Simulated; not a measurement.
Run report: Si3H8, geometry relaxation (part 1 of 2)

The run: geometry relaxation of Si3H8. Method and program: RKS PBE0-D4/def2-TZVP.

Figures and captions count atoms from 1; the log counts them from 0 in places.

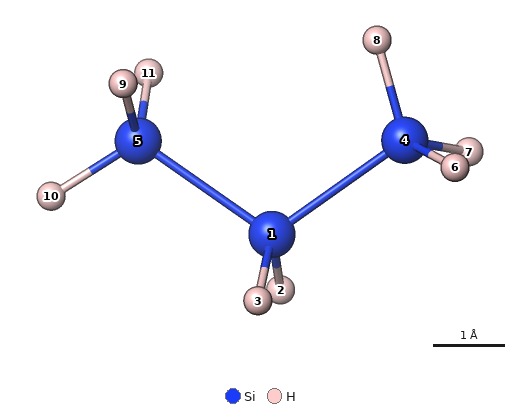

*The structure as given in the input (ball-and-stick view, seen at a tilt; atoms are numbered from 1 in the order of the input).*

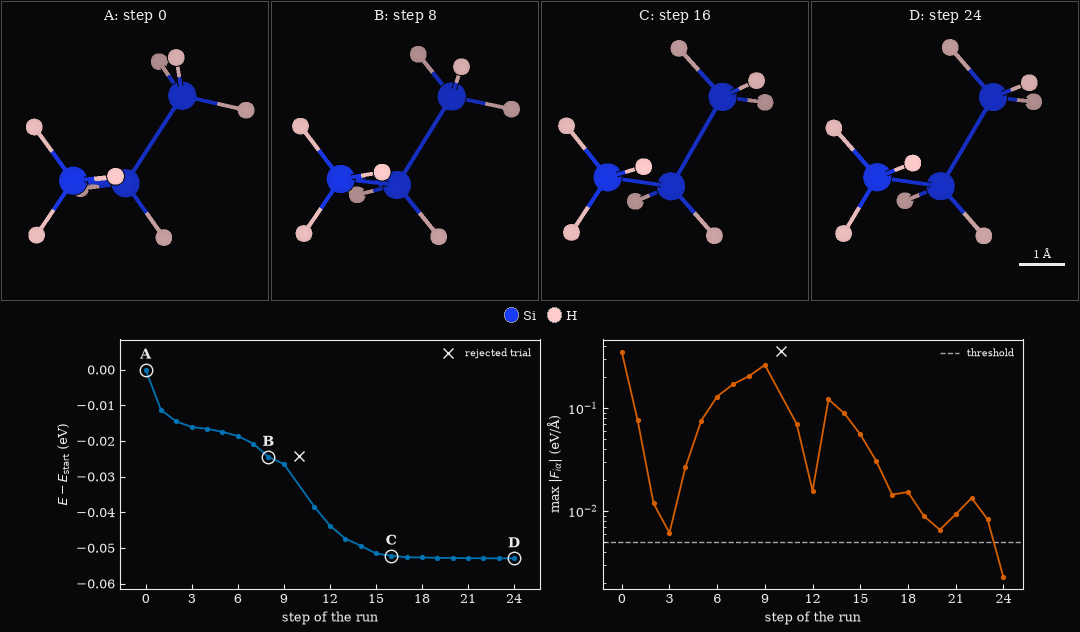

*Frames of the relaxation (ball-and-stick view, seen at a tilt) above the curves, on which the letters mark them (the first geometry is step 0 here and step 1 in the log).*

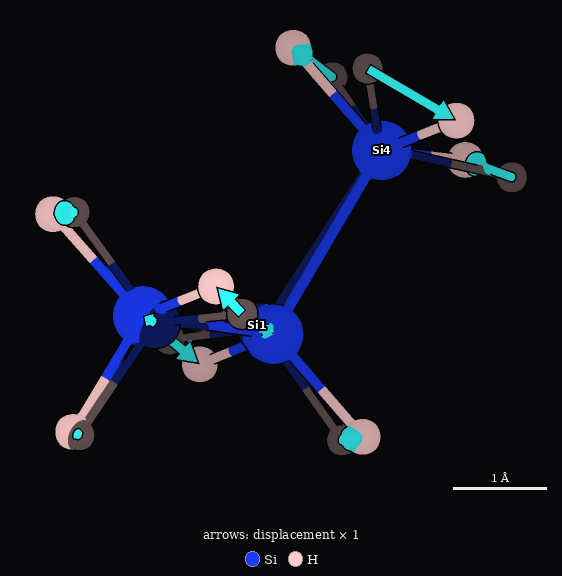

*Start (faint) and end (solid) with the displacements as teal arrows, at true length (ball-and-stick view, seen at a tilt). The two geometries are laid on each other by the best rigid fit.*

After 24 geometry steps the energy has fallen by 0.053 eV. Largest force component: 0.35 eV/Å at the start, 0.0023 eV/Å at the end. The line search rejected the trial step at point 10 (counted from 0) and went back. H8 moves most after the best rigid fit: 1.12 Å. Largest moves by element: H 1.12 Å, Si 0.17 Å. Among the contacts that change: Si5–H9 1.501 → 1.488 Å, Si1–Si4 2.348 → 2.338 Å. Among the angles that change: H2–Si1–Si5 107.0° → 109.6°, H9–Si5–H10 106.2° → 108.7°, H3–Si1–Si4 111.7° → 109.6°. (Atoms are counted from 1 in the order of the input.)

The input that produced these results follows, with the program's output.

## The input
```yaml
crystal:
  periodic: [false, false, false]
  atoms:
    - {symbol: Si, position_ang: [-1.134623, -0.378646, -0.188347]}
    - {symbol: H, position_ang: [-1.935709, -1.408638, -0.908113]}
    - {symbol: H, position_ang: [-2.073772, 0.612480, 0.401141]}
    - {symbol: Si, position_ang: [0.216895, -1.376056, 1.452637]}
    - {symbol: Si, position_ang: [0.193648, 0.695998, -1.786763]}
    - {symbol: H, position_ang: [-0.159058, -0.900755, 2.806906]}
    - {symbol: H, position_ang: [0.047789, -2.853524, 1.391608]}
    - {symbol: H, position_ang: [1.646830, -1.063897, 1.193583]}
    - {symbol: H, position_ang: [1.022031, 1.773146, -1.148632]}
    - {symbol: H, position_ang: [-0.599118, 1.360704, -2.853772]}
    - {symbol: H, position_ang: [1.156549, -0.251793, -2.406094]}
basis:
  gaussian: {orbitals: def2-TZVP}
hamiltonian: {xc: pbe0, dispersion: d4}
relax: {f_tol: 0.005, max_steps: 200}
```

Run as:
```bash
dft run in.yaml --threads 8 --pin off --events-out ev --progress --plain --max-ram 19148MiB
```

## Log
```
Functional definition: PBE0
  name "PBE0"
  cite "Adamo & Barone, J. Chem. Phys. 110, 6158 (1999) doi:10.1063/1.478522"
  cite "Perdew, Burke & Ernzerhof, Phys. Rev. Lett. 77, 3865 (1996) doi:10.1103/PhysRevLett.77.3865"
  parent pbe
  parameter a = 0.25
  parameter kappa = 0.804
  parameter beta = 0.06672455060314922
  exchange = (1 - a)*pbe_x(kappa = kappa, mu = beta*pi^2/3) + a*exact_x
  correlation = pbe_c(beta = beta)
1156 factors; their error is unknown
mean field evaluation 1: about -23752.7028 eV, gradient 1.3e1 eV
mean field evaluation 2: about -23753.1872 eV, gradient 5.3e0 eV
mean field evaluation 4: about -23753.2709 eV, gradient 3.0e-1 eV
mean field evaluation 8: about -23753.3688 eV, gradient 1.5e-1 eV
mean field -23753.36883539 eV, -872.9202040887 hartree, gradient 4.4e-5 eV, S^2 0.000000; 0 other end points of the search recorded, 0 dependent functions left out
the calculation of the forces begins
reference -23753.36887438 eV, -872.9202055219 hartree; 25, 25 occupied and 134, 134 virtual orbitals, 1156 factors
relax step   1: F+E_penalty+E_count = -23753.57371137 eV  Δ(F+E_penalty+E_count) = +0.000e0 eV  max|allowed force component| = 3.536e-1 eV/Å  Δτ_max = 0.0000 Å  (24 SCF iters, accepted)
these checks for a lower state are left out or cut short: starts, cluster_reference, orbital_swaps, neighbouring_geometries, increment
1156 factors; their error is unknown
mean field evaluation 16: about -23753.2724 eV, gradient 2.0e0 eV
mean field -23753.37970921 eV, -872.9206036943 hartree, gradient 7.9e-5 eV, S^2 0.000000; 0 other end points of the search recorded, 0 dependent functions left out
[... from here on the field's lines of each further geometry are left out, up to the last ...]
relax step   2: F+E_penalty+E_count = -23753.58504255 eV  Δ(F+E_penalty+E_count) = -1.133e-2 eV  max|allowed force component| = 7.637e-2 eV/Å  Δτ_max = 0.0395 Å  (23 SCF iters, accepted)
relax step   3: F+E_penalty+E_count = -23753.58822444 eV  Δ(F+E_penalty+E_count) = -3.182e-3 eV  max|allowed force component| = 1.190e-2 eV/Å  Δτ_max = 0.0442 Å  (23 SCF iters, accepted)
relax step   4: F+E_penalty+E_count = -23753.58980425 eV  Δ(F+E_penalty+E_count) = -1.580e-3 eV  max|allowed force component| = 6.152e-3 eV/Å  Δτ_max = 0.0730 Å  (23 SCF iters, accepted)
relax step   5: F+E_penalty+E_count = -23753.59030397 eV  Δ(F+E_penalty+E_count) = -4.997e-4 eV  max|allowed force component| = 2.659e-2 eV/Å  Δτ_max = 0.0247 Å  (23 SCF iters, accepted)
relax step   6: F+E_penalty+E_count = -23753.59114304 eV  Δ(F+E_penalty+E_count) = -8.391e-4 eV  max|allowed force component| = 7.604e-2 eV/Å  Δτ_max = 0.0537 Å  (24 SCF iters, accepted)
relax step   7: F+E_penalty+E_count = -23753.59230104 eV  Δ(F+E_penalty+E_count) = -1.158e-3 eV  max|allowed force component| = 1.301e-1 eV/Å  Δτ_max = 0.0595 Å  (23 SCF iters, accepted)
relax step   8: F+E_penalty+E_count = -23753.59441034 eV  Δ(F+E_penalty+E_count) = -2.109e-3 eV  max|allowed force component| = 1.711e-1 eV/Å  Δτ_max = 0.0670 Å  (23 SCF iters, accepted)
relax step   9: F+E_penalty+E_count = -23753.59817923 eV  Δ(F+E_penalty+E_count) = -3.769e-3 eV  max|allowed force component| = 2.055e-1 eV/Å  Δτ_max = 0.0925 Å  (23 SCF iters, accepted)
relax step  10: F+E_penalty+E_count = -23753.60014706 eV  Δ(F+E_penalty+E_count) = -1.968e-3 eV  max|allowed force component| = 2.636e-1 eV/Å  Δτ_max = 0.1362 Å  (25 SCF iters, accepted)
relax step  11: F+E_penalty+E_count = -23753.59779109 eV  Δ(F+E_penalty+E_count) = +2.356e-3 eV  max|allowed force component| = 3.618e-1 eV/Å  Δτ_max = 0.1483 Å  (25 SCF iters, rejected (line search))
relax step  12: F+E_penalty+E_count = -23753.61217276 eV  Δ(F+E_penalty+E_count) = -1.203e-2 eV  max|allowed force component| = 7.043e-2 eV/Å  Δτ_max = 0.0742 Å  (24 SCF iters, accepted)
relax step  13: F+E_penalty+E_count = -23753.61741461 eV  Δ(F+E_penalty+E_count) = -5.242e-3 eV  max|allowed force component| = 1.576e-2 eV/Å  Δτ_max = 0.0999 Å  (23 SCF iters, accepted)
relax step  14: F+E_penalty+E_count = -23753.62105027 eV  Δ(F+E_penalty+E_count) = -3.636e-3 eV  max|allowed force component| = 1.221e-1 eV/Å  Δτ_max = 0.1479 Å  (24 SCF iters, accepted)
relax step  15: F+E_penalty+E_count = -23753.62305029 eV  Δ(F+E_penalty+E_count) = -2.000e-3 eV  max|allowed force component| = 8.912e-2 eV/Å  Δτ_max = 0.0488 Å  (22 SCF iters, accepted)
relax step  16: F+E_penalty+E_count = -23753.62523087 eV  Δ(F+E_penalty+E_count) = -2.181e-3 eV  max|allowed force component| = 5.581e-2 eV/Å  Δτ_max = 0.0749 Å  (23 SCF iters, accepted)
relax step  17: F+E_penalty+E_count = -23753.62589678 eV  Δ(F+E_penalty+E_count) = -6.659e-4 eV  max|allowed force component| = 3.076e-2 eV/Å  Δτ_max = 0.0703 Å  (22 SCF iters, accepted)
relax step  18: F+E_penalty+E_count = -23753.62630599 eV  Δ(F+E_penalty+E_count) = -4.092e-4 eV  max|allowed force component| = 1.450e-2 eV/Å  Δτ_max = 0.0290 Å  (22 SCF iters, accepted)
relax step  19: F+E_penalty+E_count = -23753.62637230 eV  Δ(F+E_penalty+E_count) = -6.631e-5 eV  max|allowed force component| = 1.533e-2 eV/Å  Δτ_max = 0.0211 Å  (22 SCF iters, accepted)
relax step  20: F+E_penalty+E_count = -23753.62646877 eV  Δ(F+E_penalty+E_count) = -9.647e-5 eV  max|allowed force component| = 8.968e-3 eV/Å  Δτ_max = 0.0098 Å  (23 SCF iters, accepted)
relax step  21: F+E_penalty+E_count = -23753.62652389 eV  Δ(F+E_penalty+E_count) = -5.513e-5 eV  max|allowed force component| = 6.597e-3 eV/Å  Δτ_max = 0.0119 Å  (23 SCF iters, accepted)
relax step  22: F+E_penalty+E_count = -23753.62657266 eV  Δ(F+E_penalty+E_count) = -4.876e-5 eV  max|allowed force component| = 9.300e-3 eV/Å  Δτ_max = 0.0170 Å  (23 SCF iters, accepted)
relax step  23: F+E_penalty+E_count = -23753.62660084 eV  Δ(F+E_penalty+E_count) = -2.818e-5 eV  max|allowed force component| = 1.344e-2 eV/Å  Δτ_max = 0.0119 Å  (23 SCF iters, accepted)
relax step  24: F+E_penalty+E_count = -23753.62661985 eV  Δ(F+E_penalty+E_count) = -1.901e-5 eV  max|allowed force component| = 8.340e-3 eV/Å  Δτ_max = 0.0083 Å  (20 SCF iters, accepted)
the calculation of the forces begins
reference -23753.42144323 eV, -872.9221373913 hartree; 25, 25 occupied and 134, 134 virtual orbitals, 1156 factors
relax step  25: F+E_penalty+E_count = -23753.62662750 eV  Δ(F+E_penalty+E_count) = -7.645e-6 eV  max|allowed force component| = 2.278e-3 eV/Å  Δτ_max = 0.0046 Å  (21 SCF iters, accepted)
1156 factors; their error is unknown
mean field -23753.42140328 eV, -872.9221359231 hartree, gradient 6.1e-6 eV, S^2 0.000000; 1 other end points of the search recorded, 0 dependent functions left out
the calculation of the forces begins
reference -23753.42144323 eV, -872.9221373913 hartree; 25, 25 occupied and 134, 134 virtual orbitals, 1156 factors
Total energy: -23753.62666745 eV, -872.9296792422 hartree
Atom 0 at    -1.112615    -0.212905    -0.110552 Å, force     0.000962     0.001649     0.001247 eV/Å
Atom 1 at    -2.164358    -1.135236    -0.624073 Å, force     0.000274    -0.000690     0.000228 eV/Å
Atom 2 at    -1.789009     0.945641     0.538218 Å, force    -0.000196     0.000180    -0.000586 eV/Å
Atom 3 at     0.210017    -1.328714     1.462166 Å, force     0.000375    -0.000363    -0.001317 eV/Å
Atom 4 at     0.203528     0.542897    -1.889411 Å, force    -0.002278     0.001195    -0.001949 eV/Å
Atom 5 at    -0.608118    -1.822117     2.602228 Å, force    -0.001991    -0.000524     0.001964 eV/Å
Atom 6 at     0.883442    -2.489649     0.820386 Å, force     0.000924    -0.001519    -0.001002 eV/Å
Atom 7 at     1.253777    -0.407675     1.987118 Å, force     0.000107     0.001360    -0.000714 eV/Å
Atom 8 at     1.250734     1.470290    -1.382866 Å, force     0.000482     0.000401     0.000884 eV/Å
Atom 9 at    -0.618375     1.258442    -2.902228 Å, force     0.001073    -0.001027     0.001286 eV/Å
Atom 10 at     0.872440    -0.611955    -2.546832 Å, force     0.000268    -0.000663    -0.000039 eV/Å
Dipole moment:    -0.018905     0.002610     0.001446 e Å
```

## Trajectory as extended XYZ (Å, eV, eV/Å), 25 frames, from step=1 to step=25
```
11
Properties=species:S:1:pos:R:3:forces:R:3 step=1 energy=-23753.57371
Si   -1.1346   -0.3786   -0.1883    0.0488   0.0417  -0.2034
H    -1.9357   -1.4086   -0.9081   -0.0268  -0.0316   0.0797
H    -2.0738    0.6125    0.4011   -0.0189   0.0021   0.0498
Si    0.2169   -1.3761    1.4526   -0.0652  -0.0947  -0.1094
Si    0.1936    0.6960   -1.7868    0.2992   0.3536   0.1336
H    -0.1591   -0.9008    2.8069    0.0195   0.0217   0.0518
H     0.0478   -2.8535    1.3916    0.0124   0.0152   0.0321
H     1.6468   -1.0639    1.1936    0.0136   0.0340   0.0323
H     1.0220    1.7731   -1.1486   -0.1394  -0.1597   0.0067
H    -0.5991    1.3607   -2.8538   -0.0856  -0.0867  -0.0375
H     1.1565   -0.2518   -2.4061   -0.0576  -0.0955  -0.0357
11
Properties=species:S:1:pos:R:3:forces:R:3 step=2 energy=-23753.58504
Si   -1.1283   -0.3683   -0.2178   -0.0098  -0.0521   0.0477
H    -1.9479   -1.4247   -0.8789    0.0185   0.0506  -0.0336
H    -2.0637    0.6100    0.4028   -0.0027   0.0113   0.0115
Si    0.2063   -1.3775    1.4310    0.0034   0.0029  -0.0122
Si    0.2228    0.7217   -1.7832   -0.0295  -0.0127  -0.0036
H    -0.1570   -0.8960    2.7889   -0.0132   0.0099   0.0215
H     0.0506   -2.8567    1.3925    0.0060   0.0087  -0.0049
H     1.6364   -1.0495    1.1881    0.0273  -0.0059   0.0086
H     1.0304    1.7830   -1.1113   -0.0602  -0.0764  -0.0534
H    -0.6121    1.3359   -2.8524    0.0511   0.0251   0.0089
H     1.1441   -0.2688   -2.4057    0.0091   0.0386   0.0096
11
Properties=species:S:1:pos:R:3:forces:R:3 step=3 energy=-23753.58822
Si   -1.1316   -0.3679   -0.2100    0.0019  -0.0015  -0.0010
H    -1.9676   -1.4023   -0.8810   -0.0034   0.0006   0.0004
H    -2.0481    0.6251    0.4169    0.0027   0.0021   0.0034
Si    0.2101   -1.3767    1.4339    0.0048   0.0025   0.0008
Si    0.2142    0.7062   -1.7907   -0.0024   0.0119   0.0027
H    -0.1845   -0.9250    2.7949   -0.0054  -0.0009  -0.0024
H     0.0868   -2.8572    1.3676    0.0030  -0.0029  -0.0032
H     1.6379   -1.0169    1.2179    0.0000   0.0026   0.0042
H     1.0225    1.7612   -1.1205   -0.0047  -0.0091  -0.0025
H    -0.6014    1.3381   -2.8625    0.0022   0.0000  -0.0024
H     1.1431   -0.2756   -2.4125    0.0012  -0.0052   0.0000
11
Properties=species:S:1:pos:R:3:forces:R:3 step=4 energy=-23753.58980
Si   -1.1326   -0.3580   -0.2037   -0.0005   0.0018  -0.0006
H    -1.9912   -1.3836   -0.8599   -0.0010   0.0023   0.0028
H    -2.0273    0.6515    0.4287    0.0032   0.0016   0.0015
Si    0.2112   -1.3742    1.4333    0.0002  -0.0001   0.0008
Si    0.2138    0.6945   -1.7981   -0.0023  -0.0013  -0.0002
H    -0.2275   -0.9802    2.7987   -0.0041  -0.0062   0.0008
H     0.1387   -2.8551    1.3162    0.0052   0.0003  -0.0041
H     1.6304   -0.9609    1.2604   -0.0027   0.0055   0.0034
H     1.0305    1.7461   -1.1339    0.0015  -0.0016  -0.0018
H    -0.5988    1.3269   -2.8718    0.0008  -0.0007  -0.0019
H     1.1344   -0.2979   -2.4157   -0.0004  -0.0016  -0.0007
11
Properties=species:S:1:pos:R:3:forces:R:3 step=5 energy=-23753.59030
Si   -1.1337   -0.3567   -0.2013   -0.0001   0.0190  -0.0039
H    -2.0016   -1.3750   -0.8555   -0.0051  -0.0077   0.0091
H    -2.0183    0.6602    0.4348    0.0061  -0.0047  -0.0042
Si    0.2118   -1.3740    1.4338    0.0081  -0.0029   0.0156
Si    0.2118    0.6887   -1.8012   -0.0002  -0.0046  -0.0060
H    -0.2430   -0.9979    2.8007    0.0063  -0.0154  -0.0238
H     0.1582   -2.8552    1.3012    0.0062   0.0151  -0.0022
H     1.6283   -0.9413    1.2750   -0.0266   0.0001   0.0065
H     1.0305    1.7376   -1.1390    0.0188   0.0209   0.0160
H    -0.5952    1.3257   -2.8761   -0.0117  -0.0068  -0.0033
H     1.1326   -0.3032   -2.4183   -0.0018  -0.0131  -0.0038
11
Properties=species:S:1:pos:R:3:forces:R:3 step=6 energy=-23753.59114
Si   -1.1353   -0.3521   -0.1970   -0.0027   0.0453  -0.0002
H    -2.0218   -1.3589   -0.8432   -0.0066  -0.0163   0.0160
H    -2.0005    0.6797    0.4443    0.0121  -0.0170  -0.0131
Si    0.2122   -1.3727    1.4343    0.0287  -0.0168   0.0498
Si    0.2099    0.6784   -1.8070   -0.0034  -0.0184  -0.0174
H    -0.2748   -1.0389    2.8046    0.0272  -0.0303  -0.0754
H     0.1996   -2.8535    1.2670    0.0073   0.0558   0.0027
H     1.6216   -0.8988    1.3068   -0.0760  -0.0149   0.0117
H     1.0349    1.7225   -1.1497    0.0401   0.0493   0.0374
H    -0.5912    1.3204   -2.8829   -0.0238  -0.0124  -0.0040
H     1.1269   -0.3171   -2.4233   -0.0029  -0.0244  -0.0073
11
Properties=species:S:1:pos:R:3:forces:R:3 step=7 energy=-23753.59230
Si   -1.1363   -0.3448   -0.1922   -0.0071   0.0597   0.0082
H    -2.0399   -1.3439   -0.8270   -0.0031  -0.0143   0.0181
H    -1.9839    0.7012    0.4513    0.0175  -0.0269  -0.0188
Si    0.2116   -1.3702    1.4352    0.0532  -0.0427   0.0860
Si    0.2100    0.6685   -1.8127   -0.0059  -0.0269  -0.0226
H    -0.3077   -1.0874    2.8088    0.0501  -0.0400  -0.1301
H     0.2435   -2.8488    1.2272    0.0065   0.1108   0.0122
H     1.6115   -0.8525    1.3429   -0.1255  -0.0352   0.0163
H     1.0449    1.7085   -1.1625    0.0439   0.0552   0.0429
H    -0.5903    1.3131   -2.8876   -0.0256  -0.0135  -0.0040
H     1.1182   -0.3346   -2.4294   -0.0040  -0.0262  -0.0082
```

Timing: the PBE0-D4/def2-TZVP relaxation behind this (11 atoms in its input) needed 21 s of wall time on 8 threads of Arm Neoverse V2. The host was shared, and the program was a development build.
